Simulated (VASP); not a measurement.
# A vacancy on the Ba site in a supercell of Ba2H3NO6, part 4 of 13

Wanted: what a vacancy on the Ba site costs in Ba2H3NO6 and how the lattice relaxes round it. The start is a cell from a database of measured crystal structures.

VASP 6.6.1, plane waves and PAW; the level of theory is named at each step.

So far. Step 3 (Going on with the relaxation): The run ended after 3 ionic steps, 0.000 eV below its first step, once forces and stress met EDIFFG = -0.03.

### Step 5. The perfect supercell

Level of this step: LDA; plane waves and PAW (Ba_sv, O, N, H) (VASP).

System of this step: Ba2H3NO6. It takes space group P-62m (No. 189, hexagonal). Conventional cell: a = 6.810 Å, b = 6.810 Å, c = 3.729 Å, α = 90.00°, β = 90.00°, γ = 120.00°. Ba has 9 O at 2.73 to 2.91 Å and 6 H at 3.03 Å nearest. Nearest to O lie 1 H at 0.98 Å and 4 Ba at 2.73 Å. Nearest to O lie 1 N at 1.26 Å and 4 H at 2.59 Å and 2 Ba at 2.91 Å. N has 3 O at 1.26 Å nearest. Nearest to H lie 5 O at 0.98 to 2.59 Å and 2 N at 2.78 Å and 4 Ba at 3.03 Å. Farther neighbours and most contacts between anions are not listed.

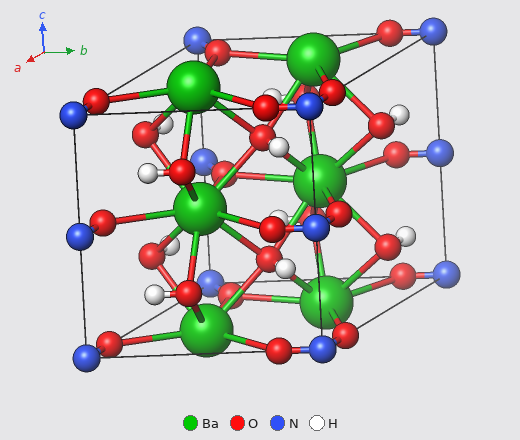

The cell of this step (barium green, oxygen red, nitrogen blue, hydrogen white). Some periodic images of atoms are drawn too.

The same cell, mesh and cutoff without the defect give the energy to subtract and, in a gapped host, the band edges to count from, so that most errors cancel.

Contents of INCAR:

```
SYSTEM = Ba2H3NO6
PREC = Normal
ENCUT = 400
EDIFF = 1E-05
NELM = 120
ISMEAR = 0
SIGMA = 0.05
LREAL = Auto
ALGO = Fast
GGA = CA
NBANDS = 88
LORBIT = 11
LWAVE = .FALSE.
LCHARG = .FALSE.
NCORE = 4
```

Contents of POSCAR:

```
Ba2H3NO6
1.0
    6.8103395504      0.0000000000      0.0000000000
   -3.4051697752      5.8979270590      0.0000000000
    0.0000000000      0.0000000000      7.4573081244
Ba O N H
4 12 2 6
Direct
    0.6666666667      0.3333333333      0.0000000000
    0.6666666667      0.3333333333      0.5000000000
    0.3333333333      0.6666666667      0.0000000000
    0.3333333333      0.6666666667      0.5000000000
    0.0000000000      0.4463000754      0.2500000000
    0.0000000000      0.4463000754      0.7500000000
    0.5536999246      0.5536999246      0.2500000000
    0.5536999246      0.5536999246      0.7500000000
    0.4463000754      0.0000000000      0.2500000000
    0.4463000754      0.0000000000      0.7500000000
    0.8155368401      0.0000000000      0.0000000000
    0.8155368401      0.0000000000      0.5000000000
    0.0000000000      0.8155368401      0.0000000000
    0.0000000000      0.8155368401      0.5000000000
    0.1844631599      0.1844631599      0.0000000000
    0.1844631599      0.1844631599      0.5000000000
    0.0000000000      0.0000000000      0.0000000000
    0.0000000000      0.0000000000      0.5000000000
    0.0000000000      0.3022213261      0.2500000000
    0.0000000000      0.3022213261      0.7500000000
    0.6977786739      0.6977786739      0.2500000000
    0.6977786739      0.6977786739      0.7500000000
    0.3022213261      0.0000000000      0.2500000000
    0.3022213261      0.0000000000      0.7500000000
```

Contents of KPOINTS:

```
Automatic mesh
0
Gamma
2 2 2
0 0 0
```

PAW data sets: Ba_sv, O, N and H (LDA family, release 64).

The run is started by

```
> mpirun -np 4 vasp_std
```

Log:

```text
[banner, memory and clock lines left out]
running    4 mpi-ranks, on    1 nodes
 distrk:  each k-point on    4 cores,    1 groups
 distr:  one band on    4 cores,    1 groups

 POSCAR found type information on POSCAR BaO N H
 POSCAR found :  4 types and      24 ions
 LDA part: xc-table for (Slater(with rela. corr.)+CA(PZ))
 , standard interpolation
 POSCAR, INCAR and KPOINTS ok, starting setup
 FFT: planning ... GRIDC
 FFT: planning ... GRID_SOFT
 FFT: planning ... GRID
 WAVECAR not read
 entering main loop
       N       E                     dE             d eps       ncg     rms          rms(c)
DAV:   1     0.719259749447E+03    0.71926E+03   -0.56915E+04   704   0.111E+03
DAV:   2    -0.112379061389E+03   -0.83164E+03   -0.79115E+03   896   0.283E+02
DAV:   3    -0.171862673772E+03   -0.59484E+02   -0.59029E+02   872   0.783E+01
DAV:   4    -0.174352137369E+03   -0.24895E+01   -0.24855E+01  1088   0.121E+01
DAV:   5    -0.174395206162E+03   -0.43069E-01   -0.43064E-01   904   0.164E+00    0.271E+01
RMM:   6    -0.155717337608E+03    0.18678E+02   -0.67771E+01   757   0.213E+01    0.117E+01
RMM:   7    -0.155087581769E+03    0.62976E+00   -0.61304E+00   882   0.647E+00    0.759E+00
RMM:   8    -0.154409121333E+03    0.67846E+00   -0.22575E+00   901   0.469E+00    0.164E+00
RMM:   9    -0.154397144615E+03    0.11977E-01   -0.57485E-01   986   0.176E+00    0.691E-01
RMM:  10    -0.154402144650E+03   -0.50000E-02   -0.13168E-01   976   0.928E-01    0.297E-01
RMM:  11    -0.154405382587E+03   -0.32379E-02   -0.50789E-02  1048   0.454E-01    0.279E-01
RMM:  12    -0.154404930543E+03    0.45204E-03   -0.13884E-02  1028   0.237E-01    0.929E-02
RMM:  13    -0.154405528620E+03   -0.59808E-03   -0.72517E-03  1046   0.153E-01    0.688E-02
RMM:  14    -0.154405673426E+03   -0.14481E-03   -0.25237E-03   997   0.836E-02    0.215E-02
RMM:  15    -0.154405805895E+03   -0.13247E-03   -0.14202E-03   992   0.502E-02    0.123E-02
RMM:  16    -0.154405852879E+03   -0.46984E-04   -0.45107E-04   858   0.280E-02    0.135E-02
RMM:  17    -0.154405870686E+03   -0.17807E-04   -0.23136E-04   810   0.212E-02    0.510E-03
RMM:  18    -0.154405880042E+03   -0.93556E-05   -0.94386E-05   726   0.120E-02
   1 F= -.15440588E+03 E0= -.15440588E+03  d E =-.215467E-21
```

The job ended after 7.8 s (4 MPI ranks of Intel Xeon 6975P-C (Granite Rapids), shared host; peak memory 0.5 GiB).

Parts of OUTCAR (step 5):

```text
   k-points           NKPTS =      4   k-points in BZ     NKDIM =      4   number of bands    NBANDS=     88

   ENCUT  =  400.0 eV  29.40 Ry    5.42 a.u.  11.11 11.11 12.16*2*pi/ulx,y,z

   NELECT =     128.0000    total number of electrons

 E-fermi :   0.6867

 k-point     1 :       0.0000    0.0000    0.0000
  band No.  band energies     occupation
    ...
     60      -0.2739      2.00000
     61       0.0410      2.00000
     62       0.0411      2.00000
     63       0.2038      2.00000
     64       0.3541      2.00000
     65       2.6856      0.00000
     66       3.2395      0.00000
     67       4.3730      0.00000
     68       5.1011      0.00000
     69       6.9289      0.00000
    ...

  Total       -7.4698684     -7.4698684     -8.3205921      0.0000000      0.0000000      0.0000000
  in kB      -39.9551976    -39.9551976    -44.5055899      0.0000000      0.0000000      0.0000000
  external PRESSURE =     -41.4719950 kB  Pullay stress =       0.0000000 kB

 POSITION                                       TOTAL-FORCE (eV/Angst)
 -----------------------------------------------------------------------------------
      3.40517      1.96598      0.00000         0.000000     -0.000000      0.000000
      3.40517      1.96598      3.72865         0.000000     -0.000000      0.000000
     -0.00000      3.93195      0.00000         0.000000     -0.000000      0.000000
     -0.00000      3.93195      3.72865         0.000000     -0.000000      0.000000
     -1.51973      2.63225      1.86433        -0.008787      0.015220      0.000000
     -1.51973      2.63225      5.59298        -0.008787      0.015220      0.000000
      1.88544      3.26568      1.86433        -0.008787     -0.015220     -0.000000
      1.88544      3.26568      5.59298        -0.008787     -0.015220     -0.000000
      3.03946      0.00000      1.86433         0.017575     -0.000000      0.000000
      3.03946      0.00000      5.59298         0.017575     -0.000000     -0.000000
      5.55408      0.00000      0.00000        -0.054537     -0.000000     -0.000000
      5.55408      0.00000      3.72865        -0.054537     -0.000000      0.000000
     -2.77704      4.80998      0.00000         0.027268     -0.047230     -0.000000
     -2.77704      4.80998      3.72865         0.027268     -0.047230      0.000000
      0.62813      1.08795      0.00000         0.027268      0.047230      0.000000
      0.62813      1.08795      3.72865         0.027268      0.047230     -0.000000
      0.00000      0.00000      0.00000         0.000000     -0.000000      0.000000
      0.00000      0.00000      3.72865         0.000000     -0.000000      0.000000
     -1.02911      1.78248      1.86433         0.026961     -0.046697      0.000000
     -1.02911      1.78248      5.59298         0.026961     -0.046697     -0.000000
      2.37605      4.11545      1.86433         0.026961      0.046697     -0.000000
      2.37605      4.11545      5.59298         0.026961      0.046697     -0.000000
      2.05823      0.00000      1.86433        -0.053921     -0.000000      0.000000
      2.05823      0.00000      5.59298        -0.053921     -0.000000      0.000000
 -----------------------------------------------------------------------------------
    total drift:                               -0.000102     -0.000176     -0.000035

  FREE ENERGIE OF THE ION-ELECTRON SYSTEM (eV)
  ---------------------------------------------------
  free  energy   TOTEN  =      -154.4058800418 eV

  energy  without entropy=     -154.4058800418  energy(sigma->0) =     -154.40588004

[... 1 part as in an earlier step ...]

[... 12 further parts left out ...]
```

Numbers from this step:

```
electronic cycles   : 18
electrons           : 128
free energy (TOTEN) : -154.4059 eV
Fermi energy        : 0.6867 eV
gap on the k-mesh   : 2.332 eV
```

Force by atom:

```
atom  x (eV/Å)  y (eV/Å)  z (eV/Å)    size
 Ba1    0.0000    0.0000    0.0000  0.0000
 Ba2    0.0000    0.0000    0.0000  0.0000
 Ba3    0.0000    0.0000    0.0000  0.0000
 Ba4    0.0000    0.0000    0.0000  0.0000
  O5   -0.0088    0.0152    0.0000  0.0176
  O6   -0.0088    0.0152    0.0000  0.0176
  O7   -0.0088   -0.0152    0.0000  0.0176
  O8   -0.0088   -0.0152    0.0000  0.0176
  O9    0.0176    0.0000    0.0000  0.0176
 O10    0.0176    0.0000    0.0000  0.0176
 O11   -0.0545    0.0000    0.0000  0.0545
 O12   -0.0545    0.0000    0.0000  0.0545
 O13    0.0273   -0.0472    0.0000  0.0545
 O14    0.0273   -0.0472    0.0000  0.0545
 O15    0.0273    0.0472    0.0000  0.0545
 O16    0.0273    0.0472    0.0000  0.0545
 N17    0.0000    0.0000    0.0000  0.0000
 N18    0.0000    0.0000    0.0000  0.0000
 H19    0.0270   -0.0467    0.0000  0.0539
 H20    0.0270   -0.0467    0.0000  0.0539
 H21    0.0270    0.0467    0.0000  0.0539
 H22    0.0270    0.0467    0.0000  0.0539
 H23   -0.0539    0.0000    0.0000  0.0539
 H24   -0.0539    0.0000    0.0000  0.0539
```

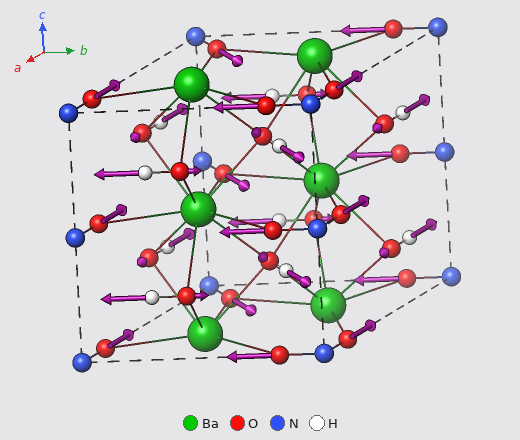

Force as arrows, the longest 0.0545 eV/Å. Some periodic images of atoms are drawn too.

No direct gap is given, since this cell folds other wave vectors onto the zone centre.

At this cutoff and mesh the cell shows a pressure of -4.1 GPa, where the relaxation had removed it: an error of the smaller basis, which host and defect cells share.

The perfect cell has a gap of 2.33 eV on this mesh, with its valence-band top at 0.354 eV, and charged states follow.

### Step 6. Reference Ba

This step: LDA; plane waves and PAW (Ba_sv) (VASP 6.6.1).

System of this step: Ba. The structure is cubic, space group Im-3m (No. 229). The conventional cell has a = 5.020 Å, b = 5.020 Å, c = 5.020 Å, α = 90.00°, β = 90.00°, γ = 90.00°. Ba has 8 Ba at 4.35 Å nearest.

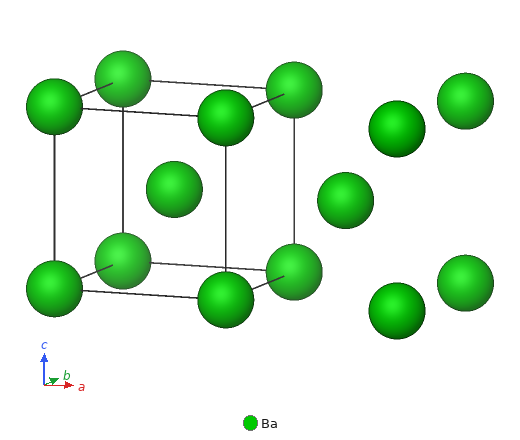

The cell of this step (barium green). 2×1×1 conventional cells are drawn. Some periodic images of atoms are drawn too.

The reference for Ba is its crystal, relaxed at the cutoff of the large cell.

Contents of INCAR:

```
SYSTEM = Ba
PREC = Normal
ENCUT = 400
EDIFF = 1E-05
NELM = 120
ISMEAR = 1
SIGMA = 0.1
LREAL = Auto
ALGO = Fast
GGA = CA
NBANDS = 11
LORBIT = 11
LWAVE = .FALSE.
LCHARG = .FALSE.
KPAR = 4
IBRION = 2
NSW = 25
ISIF = 3
EDIFFG = -0.02
POTIM = 0.4
```

Contents of POSCAR:

```
Ba
1.0
   -2.5100000000      2.5100000000      2.5100000000
    2.5100000000     -2.5100000000      2.5100000000
    2.5100000000      2.5100000000     -2.5100000000
Ba
1
Direct
    0.0000000000      0.0000000000      0.0000000000
```

Contents of KPOINTS:

```
Automatic mesh
0
Gamma
8 8 8
0 0 0
```

PAW data sets: Ba_sv (LDA family, release 64).

The run is started by

```
> mpirun -np 4 vasp_std
```

Log:

```text
[banner, memory and clock lines left out]
running    4 mpi-ranks, on    1 nodes
 distrk:  each k-point on    1 cores,    4 groups
 distr:  one band on    1 cores,    1 groups

 POSCAR found type information on POSCAR Ba
 POSCAR found :  1 types and       1 ions
|                                                                             |
|               ----> ADVICE to this user running VASP <----                  |
|                                                                             |
|     You have a (more or less) 'small supercell' and for smaller cells       |
|     it is recommended to use the reciprocal-space projection scheme!        |
|     The real-space optimization is not efficient for small cells and it     |
|     is also less accurate ...                                               |
|     Therefore, set LREAL=.FALSE. in the INCAR file.                         |
|                                                                             |

 LDA part: xc-table for (Slater(with rela. corr.)+CA(PZ))
 , standard interpolation
 POSCAR, INCAR and KPOINTS ok, starting setup
 FFT: planning ... GRIDC
 FFT: planning ... GRID_SOFT
 FFT: planning ... GRID
 WAVECAR not read
 entering main loop
       N       E                     dE             d eps       ncg     rms          rms(c)
DAV:   1     0.472737998356E+02    0.47274E+02   -0.37013E+03   646   0.607E+02
DAV:   2    -0.155766767205E-01   -0.47289E+02   -0.46237E+02   774   0.127E+02
DAV:   3    -0.212861624539E+01   -0.21130E+01   -0.21024E+01   795   0.269E+01
DAV:   4    -0.221849139137E+01   -0.89875E-01   -0.89771E-01   870   0.503E+00
DAV:   5    -0.221972827419E+01   -0.12369E-02   -0.12368E-02   871   0.538E-01    0.168E+00
RMM:   6    -0.221613181706E+01    0.35965E-02   -0.27465E-03   638   0.522E-01    0.100E+00
RMM:   7    -0.221401234344E+01    0.21195E-02   -0.73176E-03   643   0.832E-01    0.359E-02
RMM:   8    -0.221426014453E+01   -0.24780E-03   -0.17386E-03   714   0.200E-01    0.310E-02
RMM:   9    -0.221427818895E+01   -0.18044E-04   -0.13681E-04   579   0.499E-02    0.225E-02
RMM:  10    -0.221428032240E+01   -0.21334E-05   -0.33513E-05   581   0.383E-02
   1 F= -.22142803E+01 E0= -.22142820E+01  d E =-.221428E+01
 curvature:   0.00 expect dE= 0.000E+00 dE for cont linesearch  0.000E+00
 trial: gam= 0.00000 g(F)=  0.193E-63 g(S)=  0.344E-01 ort = 0.000E+00 (trialstep = 0.100E+01)
 search vector abs. value=  0.344E-01
 bond charge predicted
       N       E                     dE             d eps       ncg     rms          rms(c)
DAV:   1    -0.248521085037E+01   -0.27093E+00   -0.68607E+00   715   0.181E+01    0.217E+00
RMM:   2    -0.229284330446E+01    0.19237E+00   -0.33507E-01   638   0.459E+00    0.996E-01
RMM:   3    -0.223579318424E+01    0.57050E-01   -0.24919E-01   671   0.329E+00    0.159E-01
RMM:   4    -0.224022085649E+01   -0.44277E-02   -0.30124E-02   713   0.874E-01    0.181E-01
RMM:   5    -0.224035702416E+01   -0.13617E-03   -0.44580E-03   745   0.329E-01    0.257E-01
RMM:   6    -0.224152670953E+01   -0.11697E-02   -0.18337E-03   749   0.174E-01    0.191E-01
RMM:   7    -0.224200684726E+01   -0.48014E-03   -0.64066E-04   735   0.960E-02    0.120E-01
RMM:   8    -0.224187196251E+01    0.13488E-03   -0.93304E-05   673   0.609E-02    0.967E-02
RMM:   9    -0.224177001306E+01    0.10195E-03   -0.15129E-04   684   0.857E-02    0.371E-02
RMM:  10    -0.224175920869E+01    0.10804E-04   -0.36316E-05   607   0.391E-02    0.199E-02
RMM:  11    -0.224175950481E+01   -0.29612E-06   -0.76234E-06   414   0.187E-02
   2 F= -.22417595E+01 E0= -.22415757E+01  d E =-.274792E-01
[...]
3 F= -.22561006E+01 E0= -.22561284E+01  d E =-.418203E-01
[...]
4 F= -.22564114E+01 E0= -.22565050E+01  d E =-.421311E-01
 curvature:  -1.21 expect dE=-0.752E-04 dE for cont linesearch -0.752E-04
 ZBRENT: bracketing found
 ZBRENT: interpolating
 opt :   2.3482  next Energy=    -2.256463 (dE=-0.422E-01)
 bond charge predicted
       N       E                     dE             d eps       ncg     rms          rms(c)
DAV:   1    -0.225787611853E+01   -0.14677E-02   -0.36498E-02   742   0.131E+00    0.169E-01
RMM:   2    -0.225672063296E+01    0.11555E-02   -0.19002E-03   638   0.345E-01    0.785E-02
RMM:   3    -0.225637052727E+01    0.35011E-03   -0.14502E-03   670   0.253E-01    0.156E-02
RMM:   4    -0.225639604333E+01   -0.25516E-04   -0.17953E-04   664   0.683E-02    0.142E-02
RMM:   5    -0.225639567770E+01    0.36563E-06   -0.26318E-05   510   0.259E-02
   5 F= -.22563957E+01 E0= -.22564688E+01  d E =-.421154E-01
 curvature:  -0.83 expect dE=-0.277E-04 dE for cont linesearch -0.277E-04
 trial: gam=-0.03019 g(F)=  0.113E-61 g(S)=  0.334E-04 ort = 0.107E-02 (trialstep = 0.127E+01)
 search vector abs. value=  0.325E-07
 reached required accuracy - stopping structural energy minimisation
```

The job ended after 4.2 s (4 MPI ranks; peak memory 0.48 GiB; 15 s of CPU time).

From OUTCAR (step 6):

```text
   k-points           NKPTS =     29   k-points in BZ     NKDIM =     29   number of bands    NBANDS=     11

   ENCUT  =  400.0 eV  29.40 Ry    5.42 a.u.   7.09  7.09  7.09*2*pi/ulx,y,z

   NELECT =      10.0000    total number of electrons

 E-fermi :   1.8378

 k-point     1 :       0.0000    0.0000    0.0000
  band No.  band energies     occupation
      1     -26.6492      2.00000
      2     -11.4966      2.00000
      3     -11.4966      2.00000
      4     -11.4966      2.00000
      5      -0.8638      2.00000
      6       3.8601      0.00000
      7       3.8601      0.00000
      8       3.8601      0.00000
      9       5.5362      0.00000
     10       5.5362      0.00000
    ...

  Total       -0.0169788     -0.0169788     -0.0169788      0.0000000      0.0000000     -0.0000000
  in kB       -0.5006299     -0.5006299     -0.5006299      0.0000000      0.0000000     -0.0000000
  external PRESSURE =      -0.5006299 kB  Pullay stress =       0.0000000 kB

 POSITION                                       TOTAL-FORCE (eV/Angst)
 -----------------------------------------------------------------------------------
      0.00000     -0.00000      0.00000        -0.000000     -0.000000      0.000000
 -----------------------------------------------------------------------------------
    total drift:                               -0.000000     -0.000000      0.000000

  FREE ENERGIE OF THE ION-ELECTRON SYSTEM (eV)
  ---------------------------------------------------
  free  energy   TOTEN  =        -2.2563956777 eV

  energy  without entropy=       -2.2566149984  energy(sigma->0) =       -2.25646878

[... 1 part as in an earlier step ...]

[... 15 further parts left out ...]
```

CONTCAR:

```
Ba
   1.00000000000000
    -2.3860548889910334    2.3860548889910334    2.3860548889910334
     2.3860548889910334   -2.3860548889910334    2.3860548889910334
     2.3860548889910334    2.3860548889910334   -2.3860548889910334
  Ba
     1
Direct
     0.0000000000000000    0.0000000000000000    0.0000000000000000
```

The k-mesh is coarse for a metal. After so large a change of volume the plane waves of the start cell no longer fit, so the final stress carries a basis-set error. The run keeps the 48 symmetry operations of its start, so it cannot find a distortion of lower symmetry.

Step by step:

```
step  energy less that of the first step (eV)  largest force (eV/Å)  pressure (GPa)  volume (Å³)
   1                                   0.0000                0.0000           -1.38        63.25
   2                                  -0.0275                0.0000           -0.86        59.35
   3                                  -0.0418                0.0000           -0.15        54.90
   4                                  -0.0421                0.0000            0.07        54.08
   5                                  -0.0421                0.0000           -0.05        54.34
```

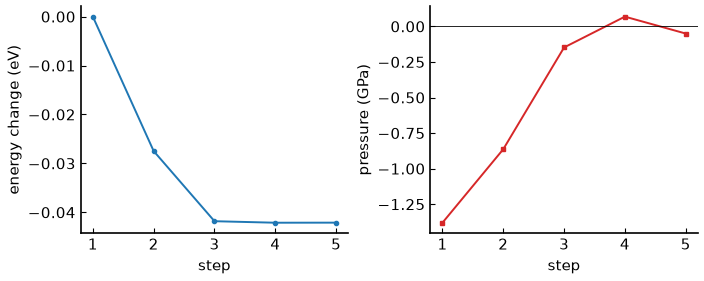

Energy and pressure along the relaxation.

```
conventional cell, symmetrised  before  after   change
                         a (Å)   5.020  4.772   -4.9 %
                         b (Å)   5.020  4.772   -4.9 %
                         c (Å)   5.020  4.772   -4.9 %
              volume (Å³/atom)   63.25  54.34  -14.1 %
```

The relaxed structure:

```xyz
1
Lattice="-2.3861 2.3861 2.3861 2.3861 -2.3861 2.3861 2.3861 2.3861 -2.3861" Properties=species:S:1:pos:R:3 pbc="T T T"
Ba    0.0000    0.0000    0.0000
```

This step gave:

```
electronic cycles       : 44
electrons               : 10
free energy (TOTEN)     : -2.256 eV
energy at zero smearing : -2.256 eV
Fermi energy            : 1.838 eV
metallic                : yes
```

The run ended after 5 ionic steps, 0.042 eV below its first step, once forces and stress met EDIFFG = -0.02.

Energy at zero smearing: -2.25647 eV.

(Continued in part 5 of 13.)

[Lines on the potential files, build, host, timing and source positions are cut from VASP's logs without a mark.]

[Logs are printed without paths, hosts, clocks, repeated set-up lines and the standing remarks that a program may print on its own settings, such as how far it seeks lower states.]

[Hosts, paths, dates, database ids (printed as entryN), source tags and the programs' standing remarks are cut or masked in the printed files.]

[Runs that stopped without an error message from VASP are left out.]

[In band tables of VASP the shares of atoms and orbitals are scaled to a sum of 1 inside the atoms' spheres.]
